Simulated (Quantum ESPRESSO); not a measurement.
# BAs (F-43m): zone-centre phonons, part 2 of 2

Which modes does BAs (F-43m) have at the zone centre?

Quantum ESPRESSO 7.5; DFT LDA, scalar-relativistic, plane waves, GBRV ultrasoft pseudopotentials.

So far. Step 2 (A first look): A gap of 1.2 eV opens on this mesh, so the crystal is taken as an insulator; the start stands at -2.5 GPa. Step 4 (Self-consistent run for the response): The cell stands at -0.0060 GPa, close enough for phonons. The relaxed cell has a = 4.748 Å (conventional setting).

### Step 5. Zone-centre response

At q = 0 one unit cell holds all displacements; symmetry groups them into irreducible representations that are solved one by one. The response to a field gives ε∞ and the Born charges, which polar modes need.

ph.in reads:

```
phonons
&INPUTPH
  prefix = 'x'
  outdir = './tmp'
  fildyn = 'g.dyn'
  tr2_ph = 1.0d-18
  epsil  = .true.
/
0.000000000000 0.000000000000 0.000000000000
```

The run is started by

```console
$ OMP_NUM_THREADS=1 mpirun -n 4 ph.x -nk 4 -in ph.in > ph.out
```

Output:

```text
[banners, grids, parts of the stress and lines that vanish by symmetry left out]
[banner, memory and clock lines left out]
Program PHONON v.7.5

     ./tmp/x.save/

     IMPORTANT: XC functional enforced from input :
     Exchange-correlation= PZ
                           (   1   1   0   0   0   0   0)
     Any further DFT definition will be discarded
     Please, verify this is what you really want

     G-vector sticks info

     Reading collected, re-writing distributed wavefunctions in ./tmp/

     Number and degeneracy of irreps per q-point
       N         xq(1)         xq(2)         xq(3)   N irreps
       1   0.000000000   0.000000000   0.000000000       2
        3   3

     Calculation of q =    0.0000000   0.0000000   0.0000000

     phonons

     bravais-lattice index     =            0
     lattice parameter (alat)  =       6.3446  a.u.
     unit-cell volume          =     180.5909 (a.u.)^3
     number of atoms/cell      =            2
     number of atomic types    =            2
     kinetic-energy cut-off    =      40.0000  Ry
     charge density cut-off    =     240.0000  Ry
     convergence threshold     =      1.0E-18
     beta                      =       0.7000
     number of iterations used =            4
     Exchange-correlation= PZ
                           (   1   1   0   0   0   0   0)

     celldm(1)=    6.34459  celldm(2)=    0.00000  celldm(3)=    0.00000
     celldm(4)=    0.00000  celldm(5)=    0.00000  celldm(6)=    0.00000

     crystal axes: (cart. coord. in units of alat)
               a(1) = (  0.0000  0.7071  0.7071 )
               a(2) = (  0.7071  0.0000  0.7071 )
               a(3) = (  0.7071  0.7071  0.0000 )

     reciprocal axes: (cart. coord. in units 2 pi/alat)
               b(1) = ( -0.7071  0.7071  0.7071 )
               b(2) = (  0.7071 -0.7071  0.7071 )
               b(3) = (  0.7071  0.7071 -0.7071 )

     Atoms inside the unit cell:

     Cartesian axes

     site n.  atom      mass           positions (alat units)
        1  B      10.8100   tau(    1) = (    0.00000    0.00000    0.00000  )
        2  As     74.9216   tau(    2) = (    0.35355    0.35355    0.35355  )

     Computing dynamical matrix for
                    q = (   0.0000000   0.0000000   0.0000000 )

     25 Sym.Ops. (with q -> -q+G )

     G cutoff =  244.7140  (  11311 G-vectors)     FFT grid: ( 32, 32, 32)
     G cutoff =  163.1426  (   6183 G-vectors)  smooth grid: ( 25, 25, 25)
     number of k points=    29
                       cart. coord. in units 2pi/alat
        k(    1) = (   0.0000000   0.0000000   0.0000000), wk =   0.0039062
        k(    2) = (   0.0883883   0.0883883  -0.0883883), wk =   0.0312500
        k(    3) = (   0.1767767   0.1767767  -0.1767767), wk =   0.0312500
        [... further k-points left out ...]

     PseudoPot. # 1 for B  read from file:
     ./pseudo/B.upf
     Pseudo is Ultrasoft + core correction, Zval =  3.0
     Using radial grid of  781 points,  4 beta functions with:
                l(1) =   0
                l(2) =   0
                l(3) =   1
                l(4) =   1
     Q(r) pseudized with  8 coefficients,  rinner =    1.100   1.100   1.100

     PseudoPot. # 2 for As read from file:
     ./pseudo/As.upf
     Pseudo is Ultrasoft + core correction, Zval =  5.0
     Using radial grid of  875 points,  6 beta functions with:
                l(1) =   0
                l(2) =   0
                l(3) =   1
                l(4) =   1
                l(5) =   2
                l(6) =   2
     Q(r) pseudized with  8 coefficients,  rinner =    1.300   1.300   1.300
                                                       1.300   1.300

     Mode symmetry, T_d (-43m)  point group:

     Electric field:
     Dielectric constant
     Born effective charges as d Force / d E

     Atomic displacements:
     There are    2 irreducible representations

     Representation     1      3 modes -  To be done

     Representation     2      3 modes -  To be done

     Alpha used in Ewald sum =   2.5000

     Electric Fields Calculation

      iter #   1   av.it.:   6.8
      thresh= 1.000E-02 alpha_mix =  0.700 |ddv_scf|^2 =  1.532E-07

      iter #   2   av.it.:  13.2
      thresh= 3.914E-05 alpha_mix =  0.700 |ddv_scf|^2 =  2.076E-09

      iter #   3   av.it.:  13.3
      thresh= 4.556E-06 alpha_mix =  0.700 |ddv_scf|^2 =  9.267E-11

      iter #   4   av.it.:  13.7
      thresh= 9.627E-07 alpha_mix =  0.700 |ddv_scf|^2 =  3.191E-13

      iter #   5   av.it.:  12.7
      thresh= 5.649E-08 alpha_mix =  0.700 |ddv_scf|^2 =  1.336E-14

      iter #   6   av.it.:  12.9
      thresh= 1.156E-08 alpha_mix =  0.700 |ddv_scf|^2 =  2.477E-17

      iter #   7   av.it.:  13.3
      thresh= 4.977E-10 alpha_mix =  0.700 |ddv_scf|^2 =  3.203E-19

     End of electric fields calculation

          Dielectric constant in cartesian axis

          (      10.086214109      -0.000000000      -0.000000000 )
          (      -0.000000000      10.086214109       0.000000000 )
          (       0.000000000      -0.000000000      10.086214109 )

          Effective charges (d Force / dE) in cartesian axis without acoustic sum rule applied (asr)

           atom    1  B     Mean Z*:       -0.56853
      Ex  (       -0.56853       -0.00000       -0.00000 )
      Ey  (        0.00000       -0.56853        0.00000 )
      Ez  (       -0.00000        0.00000       -0.56853 )
           atom    2  As    Mean Z*:        0.48262
      Ex  (        0.48262        0.00000        0.00000 )
      Ey  (        0.00000        0.48262       -0.00000 )
      Ez  (        0.00000       -0.00000        0.48262 )

          Effective charges Sum: Mean:       -0.08591
             -0.08591        0.00000        0.00000
              0.00000       -0.08591        0.00000
              0.00000       -0.00000       -0.08591

          Effective charges (d Force / dE) in cartesian axis with asr applied:
           atom    1  B     Mean Z*:       -0.52558
      E*x (       -0.52558       -0.00000       -0.00000 )
      E*y (       -0.00000       -0.52558        0.00000 )
      E*z (       -0.00000        0.00000       -0.52558 )
           atom    2  As    Mean Z*:        0.52558
      E*x (        0.52558        0.00000        0.00000 )
      E*y (        0.00000        0.52558       -0.00000 )
      E*z (        0.00000       -0.00000        0.52558 )

     Representation #   1 modes #   1   2   3

     Self-consistent Calculation

      iter #   1   av.it.:   6.9
      thresh= 1.000E-02 alpha_mix =  0.700 |ddv_scf|^2 =  9.892E-08

      iter #   2   av.it.:  13.2
      thresh= 3.145E-05 alpha_mix =  0.700 |ddv_scf|^2 =  6.764E-09

      iter #   3   av.it.:  13.3
      thresh= 8.224E-06 alpha_mix =  0.700 |ddv_scf|^2 =  1.437E-11

      iter #   4   av.it.:  13.3
      thresh= 3.791E-07 alpha_mix =  0.700 |ddv_scf|^2 =  5.623E-13

      iter #   5   av.it.:  13.8
      thresh= 7.498E-08 alpha_mix =  0.700 |ddv_scf|^2 =  1.522E-15

      iter #   6   av.it.:  13.7
      thresh= 3.902E-09 alpha_mix =  0.700 |ddv_scf|^2 =  1.164E-17

      iter #   7   av.it.:  13.0
      thresh= 3.411E-10 alpha_mix =  0.700 |ddv_scf|^2 =  6.515E-19

     End of self-consistent calculation

     Convergence has been achieved

     Representation #   2 modes #   4   5   6

     Self-consistent Calculation

      iter #   1   av.it.:   5.9
      thresh= 1.000E-02 alpha_mix =  0.700 |ddv_scf|^2 =  5.516E-08

      iter #   2   av.it.:  13.2
      thresh= 2.349E-05 alpha_mix =  0.700 |ddv_scf|^2 =  9.240E-10

      iter #   3   av.it.:  12.9
      thresh= 3.040E-06 alpha_mix =  0.700 |ddv_scf|^2 =  7.013E-11

      iter #   4   av.it.:  12.6
      thresh= 8.374E-07 alpha_mix =  0.700 |ddv_scf|^2 =  1.556E-13

      iter #   5   av.it.:  13.3
      thresh= 3.944E-08 alpha_mix =  0.700 |ddv_scf|^2 =  3.174E-15

      iter #   6   av.it.:  13.9
      thresh= 5.634E-09 alpha_mix =  0.700 |ddv_scf|^2 =  1.686E-17

      iter #   7   av.it.:  13.1
      thresh= 4.106E-10 alpha_mix =  0.700 |ddv_scf|^2 =  9.167E-19

     End of self-consistent calculation

     Convergence has been achieved

     Number of q in the star =    1
     List of q in the star:
          1   0.000000000   0.000000000   0.000000000

          Dielectric constant in cartesian axis

          (      10.086214109      -0.000000000      -0.000000000 )
          (      -0.000000000      10.086214109       0.000000000 )
          (       0.000000000      -0.000000000      10.086214109 )

          Effective charges (d Force / dE) in cartesian axis without acoustic sum rule applied (asr)

           atom    1  B     Mean Z*:       -0.56853
      Ex  (       -0.56853       -0.00000       -0.00000 )
      Ey  (        0.00000       -0.56853        0.00000 )
      Ez  (       -0.00000        0.00000       -0.56853 )
           atom    2  As    Mean Z*:        0.48262
      Ex  (        0.48262        0.00000        0.00000 )
      Ey  (        0.00000        0.48262       -0.00000 )
      Ez  (        0.00000       -0.00000        0.48262 )

          Effective charges Sum: Mean:       -0.08591
             -0.08591        0.00000        0.00000
              0.00000       -0.08591        0.00000
              0.00000       -0.00000       -0.08591

          Effective charges (d Force / dE) in cartesian axis with asr applied:
           atom    1  B     Mean Z*:       -0.52558
      E*x (       -0.52558       -0.00000       -0.00000 )
      E*y (       -0.00000       -0.52558        0.00000 )
      E*z (       -0.00000        0.00000       -0.52558 )
           atom    2  As    Mean Z*:        0.52558
      E*x (        0.52558        0.00000        0.00000 )
      E*y (        0.00000        0.52558       -0.00000 )
      E*z (        0.00000       -0.00000        0.52558 )

     Diagonalizing the dynamical matrix

     q = (    0.000000000   0.000000000   0.000000000 )

 **************************************************************************
     freq (    1) =      -0.248873 [THz] =      -8.301518 [cm-1]
     freq (    2) =      -0.248873 [THz] =      -8.301518 [cm-1]
     freq (    3) =      -0.248873 [THz] =      -8.301518 [cm-1]
     freq (    4) =      21.048134 [THz] =     702.090185 [cm-1]
     freq (    5) =      21.048134 [THz] =     702.090185 [cm-1]
     freq (    6) =      21.048134 [THz] =     702.090185 [cm-1]
 **************************************************************************

     Mode symmetry, T_d (-43m)  point group:

     freq (   1-   3) =         -8.3  [cm-1]   --> T_2  G_15 P_4   I+R
     freq (   4-   6) =        702.1  [cm-1]   --> T_2  G_15 P_4   I+R
```

Elapsed: 12 s, on 4 MPI ranks of Arm Neoverse V2, shared host; 48 s of CPU time.

Read from the output:

```yaml
miss_of_the_charge_sum_rule: 0.08591 e
largest_acoustic_frequency_at_the_zone_centre_before_the_sum_rule: -8.3 cm⁻¹
highest_optical_zone_centre_mode_no_lo_to_term: 702.1 cm⁻¹
lowest_optical_zone_centre_mode: 702.1 cm⁻¹
mean_high_frequency_dielectric_constant: 10.09
largest_born_charge_in_size_third_of_the_trace: 0.5685 e
```

Born charge (rows field, columns displacement), before the sum rule (e), principal values of the symmetric part by kind of site:

| atom | atoms with these values | low | middle | high | mean |
| --- | --- | --- | --- | --- | --- |
| B1 | 1 | -0.5685 | -0.5685 | -0.5685 | -0.5685 |
| As2 | 1 | 0.4826 | 0.4826 | 0.4826 | 0.4826 |

In full for B1:

```
-0.5685  0.0000  0.0000
 0.0000 -0.5685  0.0000
 0.0000  0.0000 -0.5685
```

High-frequency dielectric tensor:

```
10.09  0.00  0.00
 0.00 10.09  0.00
 0.00  0.00 10.09
```

The acoustic modes at Γ come out as far as 8.3 cm⁻¹ from zero, where they should vanish, a small numerical error; the Born charges miss their sum rule by 0.086 e, too much: mesh or cutoff is short for the field response.

### Step 6. Modes with the sum rule

A rigid shift of the crystal must cost nothing, but grids and finite bases break this; the acoustic sum rule is imposed before the matrix is diagonalised again. With Born charges the intensities follow, and the static dielectric tensor.

dynmat.in reads:

```
&INPUT
  fildyn = 'g.dyn'
  asr    = 'simple'
  fileig = 'dynmat.eig'
  lperm  = .true.
/
```

The run is started by

```console
$ dynmat.x -in dynmat.in > dynmat.out
```

Output:

```text
[banner, memory and clock lines left out]
Program DYNMAT v.7.5

     Reading Dynamical Matrix from file g.dyn
     ...Force constants read
     ...epsilon and Z* read
     A direction for q was not specified:TO-LO splitting will be absent

     Polarizability (A^3 units)
     multiply by 0.248217 for Clausius-Mossotti correction
        19.349617   -0.000000    0.000000
        -0.000000   19.349617   -0.000000
        -0.000000    0.000000   19.349617

     IR activities are in (D/A)^2/amu units

# mode   [cm-1]    [THz]      IR
    1     -0.00   -0.0000    0.0000
    2     -0.00   -0.0000    0.0000
    3      0.00    0.0000    0.0000
    4    702.17   21.0506    0.6746
    5    702.17   21.0506    0.6746
    6    702.17   21.0506    0.6746

Electronic dielectric permittivity tensor (relative, adimensional)
        10.086214   -0.000000    0.000000
        -0.000000   10.086214   -0.000000
        -0.000000    0.000000   10.086214

 ... with zone-center polar mode contributions
        10.195262    0.000000   -0.000000
         0.000000   10.195262    0.000000
        -0.000000    0.000000   10.195262
```

Run time: 0.47 s. Hardware: 1 thread.

Read from the output:

| Property | Result |
| --- | --- |
| highest optical zone-centre mode (no LO-TO term) | 702.2 cm⁻¹ |
| lowest optical zone-centre mode | 702.2 cm⁻¹ |
| mean static dielectric constant | 10.20 |

Unit eigenvectors of the mass-weighted matrix after the sum rule; no LO-TO term. Modes at Γ, with each element's share of the kinetic energy:

| mode | frequency (cm⁻¹) | symmetry | B % | As % |
| --- | --- | --- | --- | --- |
| 1 | 0.0 | acoustic | 13 | 87 |
| 2 | 0.0 | acoustic | 13 | 87 |
| 3 | 0.0 | acoustic | 13 | 87 |
| 4 | 702.2 | T2 | 87 | 13 |
| 5 | 702.2 | T2 | 87 | 13 |
| 6 | 702.2 | T2 | 87 | 13 |

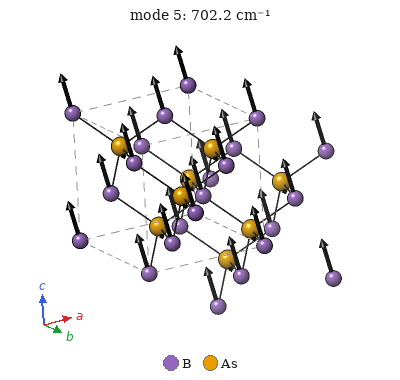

Displacement patterns of mode 5 at Γ; arrows are exaggerated. Bonds to atoms that aren't drawn are left out. 1×2×1 conventional cells are drawn. Some periodic images of atoms are drawn too.

Degenerate modes summed, no LO-TO term. Lines of the infrared spectrum (strongest = 100):

| position (cm⁻¹) | lines merged | label | IR intensity, relative |
| --- | --- | --- | --- |
| 702 | 3 | T2 | 100 |

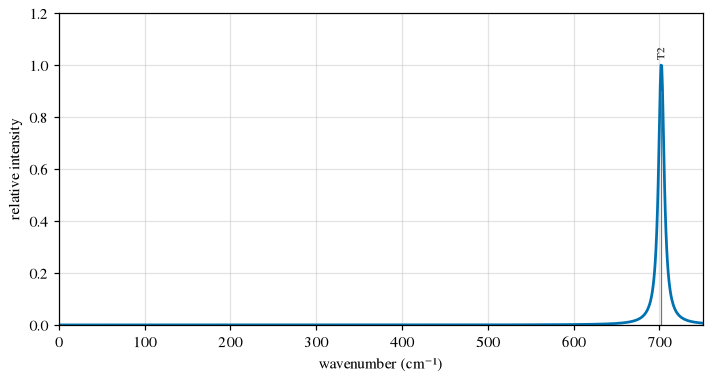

The infrared spectrum, broadened with Lorentzians of width 8 cm⁻¹; bars mark the lines.

Static dielectric tensor (ions relaxed, fixed cell):

```
10.20  0.00  0.00
 0.00 10.20  0.00
 0.00  0.00 10.20
```

The rule moves no optical mode by more than 0.1 cm⁻¹.

### Step 7. The LO-TO splitting (1 0 0)

A longitudinal polar mode sets up a macroscopic field that stiffens it; the term hangs on the direction from which q goes to zero.

dynmat.in reads:

```
&INPUT
  fildyn = 'g.dyn'
  asr    = 'simple'
  fileig = 'dynmat.eig'
  q(1)   = 1.0
  q(2)   = 0.0
  q(3)   = 0.0
/
```

The run is started by

```console
$ dynmat.x -in dynmat.in > dynmat.out
```

Output:

```text
[banner, memory and clock lines left out]
Program DYNMAT v.7.5

     Reading Dynamical Matrix from file g.dyn
     ...Force constants read
     ...epsilon and Z* read

     Polarizability (A^3 units)
     multiply by 0.248217 for Clausius-Mossotti correction
        19.349617   -0.000000    0.000000
        -0.000000   19.349617   -0.000000
        -0.000000    0.000000   19.349617

     IR activities are in (D/A)^2/amu units

# mode   [cm-1]    [THz]      IR
    1     -0.00   -0.0000    0.0000
    2      0.00    0.0000    0.0000
    3      0.00    0.0000    0.0000
    4    702.17   21.0506    0.6746
    5    702.17   21.0506    0.6746
    6    705.96   21.1641    0.6746
```

Wall time 0.47 s (1 thread).

Numbers from this step:

| Item | Value |
| --- | --- |
| highest mode moved by the LO-TO term | 706.0 cm⁻¹ |

Zone-centre frequencies as printed; negative means imaginary. Modes:

| mode | frequency (cm⁻¹) |
| --- | --- |
| 1 | 0 |
| 2 | 0 |
| 3 | 0 |
| 4 | 702.2 |
| 5 | 702.2 |
| 6 | 706 |

The field moves one mode, from 702 to 706 cm⁻¹; the others stay.

### Step 8. What came out

```yaml
space_group_after_relaxation: F-43m
volume_per_atom: 13.4 Å³
gap_on_the_k_mesh: 1.12 eV
highest_optical_zone_centre_mode_no_lo_to_term: 702.2 cm⁻¹
highest_mode_moved_by_the_lo_to_term_probably_not_converged_in_the_k_mesh: 706.0 cm⁻¹
mean_high_frequency_dielectric_constant_probably_not_converged_in_the_k_mesh: 10.1
largest_born_charge_in_size_third_of_the_trace_probably_not_converged_in_the_k_mesh: 0.569 e
mean_static_dielectric_constant_probably_not_converged_in_the_k_mesh: 10.2
imaginary_optical_modes_at_the_zone_centre_no_q_mesh_in_this_session: none
```

**Reading.** At the LDA level the optical modes of BAs (F-43m) at the zone centre (no LO-TO term) lie at 702 cm⁻¹. Along the directions run, the highest mode that the macroscopic field moves lies at 706 cm⁻¹. Lattice motion raises the mean dielectric constant from 10.09 to 10.20. The Born charges miss their sum rule by 0.086 e, a sign that the k mesh or the cutoff is short for the field response. ε∞, the Born charges and what follows from them are probably not converged in the k mesh. The Lyddane-Sachs-Teller relation holds: (ωLO/ωTO)² is 1.01 and ε₀/ε∞ is 1.01. Left out of this account: LDA with PseudoDojo NC, since its relaxed cell still carried stress; PBE with GBRV ultrasoft, since it is gradient-corrected and no frozen-mode check or second program bears its response out. What is said of the levels holds for those shown. These are harmonic frequencies at zero temperature: anharmonic shifts and linewidths and thermal expansion are left out.

[Host names and launcher messages were left out of these logs when they were recorded.]

[Logs are printed without paths, hosts, clocks, repeated set-up lines and the standing remarks that a program may print on its own settings, such as how far it seeks lower states.]

[Hosts, paths, dates, database ids (printed as entryN), source tags and the programs' standing remarks are cut or masked in the printed files.]
